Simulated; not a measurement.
# Charge state +1 of Cr_Al in AlN (P6_3mc), part 2 of 2

One charge state (+1) of a substitutional impurity in AlN (P6_3mc), run in a cell of 72 host atoms with 1 Al taken out and 1 Cr put in.

Plane-wave PAW DFT, r2SCAN; relaxation and single points of a defect supercell at fixed charge in a uniform background.

So far: Starting point; Relaxation, r2SCAN.

## 3. Levels and charges at this geometry

Level of this step: plane-wave PAW DFT, r2SCAN; single point of a charged defect supercell on the structure relaxed with r2SCAN; PAW set soft_1.

Defect states can disperse in a cell of this size, so the energy is taken again at a 2×2×2 shifted mesh, on the relaxed structure. This run also reports how far each state near the gap is spread, and the spin density at the nuclei.

The sampling is now a 2×2×2 shifted mesh.

Input file qp1_M2.point/input.yaml:

```yaml
crystal:
  checkpoint: "../qp1_M2.relax.run"
  host: checkpoint
total_charge: 1
basis:
  ecutwfc: 500
  xc_grid: 2
hamiltonian:
  xc: r2scan
  pseudopotentials: { kind: paw, paw: { folder: soft_1 } }
kpoints:
  mp_grid: { grid: [2, 2, 2], shift: [0.5, 0.5, 0.5] }
magnetization:
  spin_polarized: true
  initial_magnetization: 2
  spin_locking: { lock_magnetization: hard }
scf:
  occupations: { method: fermi_dirac, width: 0.01 }
  max_iter: 80
output:
  forces: true
  eigenvalues: true
  charged_corrections:
    epsilon: [4.49, 4.49, 4.72]
    static_epsilon: [8.15, 8.15, 9.65]
    defect_position: [0.444444, 0.555556, 0.499602]
  eigenstates: { localisation: true }
  populations: true
  efg: {}
checkpoint:
  read: "../qp1_M2.relax.run"
  write: "../qp1_M2.point.run"
  compress: false
  write_wavefunctions: false
  write_every: 100000
```

On the command line:

```console
> dft run input.yaml --threads 4 --pin off --max-ram 15073MiB --backend cpu --events-out ev --progress --plain --runs-dir out
```

Numbers of over 12 decimals in the logs are rounded to 6 here.

The program printed:

```text
[...]
crystal.checkpoint: the structure is that of <dir>, a `relax` run, at its step 6: its result, under r2scan at a charge of 1 e; 72 atoms read, 1 with a starting moment; crystal.structure_sha256 for this input is
[...]
Crystal: 72 atoms, lattice volume = 748.907 Å³
Basis set: ecut = 500 eV, 18913 PW (Γ), exchange–correlation on 144×144×150 points (8 copies of the dense FFT grid, shifted against one another)
Bands: 222, of which v1, the nominal top of the filled ones, is band 149 counted from 1 (148 counted from 0)
Symmetry: 1 space group operations
[...]
k-points: 4 of 8 (time reversal used)
[...]
Stability of the state it starts from, as read at its close in the collinear treatment: not read, because the mixer in use, unlike msr1, does not test its closes by its own steps (another_mixer); its run was given moments
Starting moments: Σ|m| = 2 μB on 1 of 72 sites; this step starts from the density that it was given
[...]
SCF iter   9: F=-36274.006672 eV  HF=-36274.006672 eV  |F-HF|=2.13e-9  |Δ(HF+E_count)|=   6.10e-8  Δρ=1.11e-6 (↑9.96e-7 ↓1.11e-6)  dr2=2.10e-8  dr2_τ=3.05e-10  dr2_m=2.59e-10  M=2.000 μB ∫|m|=2.357 μB  ethr=3.36e-11  ⟨swp⟩=6.6  Hψ=5765  notcnv=0
SCF 1 converged in 9 iterations: F = -36274.006672 eV  dr2 = 2.10e-8
[...]
this state was not tested for a lower state beside it, because the mixer in use, unlike msr1, does not test its closes by its own steps (another_mixer; see scf.mixing.algorithm and scf.lower_state_search)
SCF converged after 9 iterations
Magnetization: 2.0000 μB (150.0000 up, 148.0000 down)
Absolute magnetization: 2.3610 μB (∫|ρ↑−ρ↓|, with the PAW one-centre terms)
[...]
Per-site moments (μB) at R_I (Å): [(-4.446708095187804e-6, 0.777585), (0.00179177, 0.773850), (0.000318491, 0.773850), [... 69 left out ...]
Free energy (F): -36274.006672 eV
[...]
Internal energy: -36274.006672 eV  (E = F + TS)
E sigma→0 (E₀):  -36274.006672 eV
Fermi energy:    8.732400 (↑ 8.732400, ↓ 8.729441) eV
[...]
--- Forces (eV/Å), atoms counted from 1 ---
  atom   1  Al     0.02448620    -0.01134990    -0.02552865
  atom   2  Al     0.04105081     0.01789316     0.02320695
  [... 8 atoms left out ...]
  atom  11  N      0.02972017    -0.04965506     0.02215843
  [... 1 atom left out ...]
  atom  13  Al     0.03245166    -0.01122384    -0.02183886
  [... 20 atoms left out ...]
  atom  34  Cr    -0.06852292     0.04088261    -0.04875622
  atom  35  N      0.05201769    -0.02331139     0.01356395
  atom  36  N     -0.04288599     0.02853425     0.02786187
  atom  37  Al     0.02112499    -0.01293858    -0.03398807
  [... 2 atoms left out ...]
  atom  40  N     -0.03346319     0.01504871     0.03878594
  atom  41  Al     0.04187627    -0.01134346    -0.03508377
  [... 1 atom left out ...]
  atom  43  N      0.05632311    -0.00560495     0.01812070
  [... 1 atom left out ...]
  atom  45  Al     0.02399238    -0.02177811    -0.02162239
  [... 27 atoms left out ...]
  max |Σ_I F_I| component: 4.17e-2 eV/Å
--- PAW observables at the nuclei: V_zz in 10²¹ V/m², potentials from the cell's mean, atoms counted from 1 ---
  [... 20 lines on atoms farther from the defect left out ...]
  atom  11  N  V_zz =    +1.556518   η = 0.3440   by run symmetry: allowed
            electrostatic potential = -515.977076 V   contact ρ = 1412.032163 e/Å³   contact ρ_s (e/Å³): all electrons -0.103617, valence -0.118071
  [... 2 lines on atoms farther from the defect left out ...]
  atom  13  Al V_zz =    +1.097657   η = 0.6329   by run symmetry: allowed
[...]
atom  34  Cr V_zz =    +0.134028   η = 0.8971   by run symmetry: allowed
[...]
atom  35  N  V_zz =    +1.497260   η = 0.3589   by run symmetry: allowed
[...]
atom  36  N  V_zz =    +0.291148   η = 0.0234   by run symmetry: allowed
[...]
atom  37  Al V_zz =    +1.029110   η = 0.6102   by run symmetry: allowed
[...]
atom  40  N  V_zz =    +1.726182   η = 0.0060   by run symmetry: allowed
[...]
atom  41  Al V_zz =    +1.742430   η = 0.1722   by run symmetry: allowed
[...]
atom  43  N  V_zz =    +1.557534   η = 0.3416   by run symmetry: allowed
[...]
atom  45  Al V_zz =    +1.095661   η = 0.6380   by run symmetry: allowed
[...]
F Makov-Payne    = n/a  (the rows are of the electrons' constant alone; dft place-levels tells what screens the charge)
[...]
--- Band table (eV; the first three rows and the last of 8) ---
[...]
[... further k-points left out ...]
--- Löwdin populations: 72 sites ---
  site symbol       q [e]    m [muB]
     0     Al      1.8549     0.0000
     1     Al      1.8685     0.0085
  [... 8 atoms left out ...]
    10      N      5.9141    -0.0169
  [... 1 atom left out ...]
    12     Al      1.8711     0.0076
  [... 20 atoms left out ...]
    33     Cr     12.8047     1.9404
    34      N      5.9107    -0.0179
    35      N      6.0680    -0.0021
    36     Al      1.8713     0.0075
  [... 2 atoms left out ...]
    39      N      5.9195    -0.0038
    40     Al      1.8691     0.0081
  [... 1 atom left out ...]
    42      N      5.9142    -0.0169
  [... 1 atom left out ...]
    44     Al      1.8710     0.0076
  [... 27 atoms left out ...]
  spilling = 0.008036 (of n_electrons = 298.000000)
```

It took 3.2 min on 4 threads of Arm Neoverse V1, shared host; peak memory 4.7 GiB; 13 min of CPU time.

In the SCF lines HF is the Harris–Foulkes energy and dr2 the Hartree energy of the density residual, in eV; the loop may stop once dr2 is under the threshold and the program's other checks hold. Hψ counts applications of the Hamiltonian.

Under r2SCAN at a 2×2×2 shifted mesh the largest force component on this structure is 0.07 eV/Å.

From eigenstates.tsv, first k-point; energies on the run's zero. The participation number counts the atoms that a state is spread over, of 72; bands count from 0.

```csv
spin,band,energy (eV),occupation,participation,largest share on,share
down,142,6.456,1.00,37.8,N15,0.05
down,143,6.478,1.00,36.9,N39,0.06
down,144,6.608,1.00,39.3,N36,0.07
down,145,6.659,1.00,38.0,N23,0.05
down,146,6.717,1.00,37.2,N56,0.04
down,147,6.809,1.00,40.4,N55,0.04
down,148,10.630,0.00,2.6,Cr34,0.61
down,149,10.706,0.00,2.6,Cr34,0.61
down,150,10.847,0.00,1.8,Cr34,0.75
down,151,10.871,0.00,1.8,Cr34,0.75
down,152,10.960,0.00,2.6,Cr34,0.61
up,144,6.589,1.00,39.5,N36,0.06
up,145,6.654,1.00,37.5,N7,0.05
up,146,6.700,1.00,37.4,N56,0.05
up,147,6.793,1.00,40.7,N24,0.04
up,148,7.610,1.00,2.9,Cr34,0.58
up,149,7.668,1.00,3.0,Cr34,0.56
up,150,9.790,0.00,2.8,Cr34,0.58
up,151,9.884,0.00,2.9,Cr34,0.56
up,152,10.173,0.00,2.8,Cr34,0.58
up,153,13.063,0.00,68.0,Al1,0.02
up,154,13.103,0.00,66.5,Al38,0.03
```

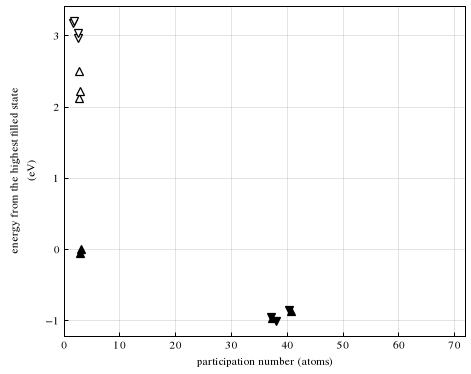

States next to the filling edge at the first k-point: energy against spread. Filled marks are occupied, open marks empty; triangles up and down are the spins.

Under r2SCAN at the first k-point of a 2×2×2 shifted mesh, the highest filled state is spin up, spread over 3 of 72 atoms, and the lowest empty one, 2.12 eV above it, is spin up, spread over 3 of 72 atoms.

Valence electrons by atom (Löwdin), nearest atoms first, with the excess over far atoms of the same element, which can also hold differences between inequivalent host sites (the log counts sites from 0):

```csv
atom,distance from the centre (Å),electrons,excess
Cr34,0.03,12.805,-
N40,1.86,5.919,-0.142
N43,1.87,5.914,-0.147
N11,1.88,5.914,-0.147
N35,1.89,5.911,-0.151
N36,3.08,6.068,0.007
Al45,3.08,1.871,0.015
Al13,3.09,1.871,0.015
```

The largest moments in the atoms' spheres: Cr34 1.62, N35 -0.01, N11 -0.01, N43 -0.01, N40 0.00, N27 0.00 μB.

Contact couplings A = (2/3) μ0 ge μB gN μN ρs / (2S h), for each element's most abundant magnetic isotope:

| atom | isotope | distance from the centre (Å) | contact spin density (e/Å³) | A (MHz) |
| --- | --- | --- | --- | --- |
| Cr34 | 53Cr | 0.03 | -0.963 | 18.1 |
| Al33 | 27Al | 3.10 | 0.106 | 9.1 |
| Al9 | 27Al | 3.10 | 0.105 | 9.1 |
| Al41 | 27Al | 3.09 | 0.105 | 9.1 |
| Al26 | 27Al | 3.14 | 0.0944 | 8.2 |
| Al58 | 27Al | 3.13 | 0.0944 | 8.1 |
| Al2 | 27Al | 3.14 | 0.0934 | 8.1 |
| Al66 | 27Al | 3.12 | 0.0934 | 8.1 |
| Al10 | 27Al | 3.13 | 0.0933 | 8.1 |
| Al42 | 27Al | 3.12 | 0.0932 | 8.1 |

From the caveats of place-levels on the r2SCAN run of this state at a 2×2×2 shifted mesh, each cut to its opening words:

- charge +1 (2 μB): flagged: stability check not made

## 4. What came out

```
charge                                                                 : +1
total moment                                                           : 2.00 μB, locked in the input
energy gained in the first finished relaxation of this state as set up : 2.61 eV, from the randomly displaced start
largest displacement from the ideal sites                              : 0.04 Å
neighbours of Cr34                                                     : N 1.87, N 1.87, N 1.87, N 1.89, N 3.05, Al 3.07, Al 3.07, Al 3.07, Al 3.11, Al 3.11, Al 3.11, Al 3.13, Al 3.13, Al 3.13 Å
correction by place-levels, image charge and alignment (r2SCAN)        : 0.39 eV
move of Cr34 off its site                                              : 0.03 Å
highest filled state at the first k-point                              : spin up, spread over 3 of 72 atoms
lowest empty state at the first k-point                                : 2.12 eV above it, spin up, spread over 3 of 72 atoms
largest moment in an atom's sphere                                     : 1.62 μB on Cr34
largest contact hyperfine coupling                                     : 18.1 MHz (53Cr, Cr34)
```

What this shows: At charge +1 the cell relaxes by 2.61 eV from its start (a figure that depends in part on that start) in its first finished relaxation; after the last one (r2SCAN) atoms stand up to 0.04 Å from the ideal sites; at the first k-point the highest filled state is spread over 3 of 72 atoms and the lowest empty one lies 2.12 eV above it. place-levels (r2SCAN) holds charge +1 at 2 μB (lowest) and 0 μB (1.61 eV over the lowest), and puts (+1/0) at 2.25 eV above the valence top, with a gap of 4.88 eV. The energy fell by 2.605 eV from the randomly displaced start; against the sites as typed, N40 ends farthest off, by 0.04 Å, once the mean shift is taken out. Against a neutral run at the same places, place-levels reads the difference in charge as narrow (1.05 Å where it is widest against the cell, wide from 1.40 Å); the carrier so read can be that of either run. Keep in mind: r2SCAN makes the gap too small and tends to spread out bound carriers.

[Logs are printed without paths, hosts, clocks, repeated set-up lines and the standing remarks that a program may print on its own settings, such as how far it seeks lower states.]

[Hosts, paths, dates, database ids (printed as entryN), source tags and the programs' standing remarks are cut or masked in the printed files.]

[A defect's name tells the site on which it was built; relaxed atoms can leave that site.]

[For some hosts the program warned that the k-mesh of the response run may be too coarse for force constants and the static dielectric constant; such warnings are not shown here.]
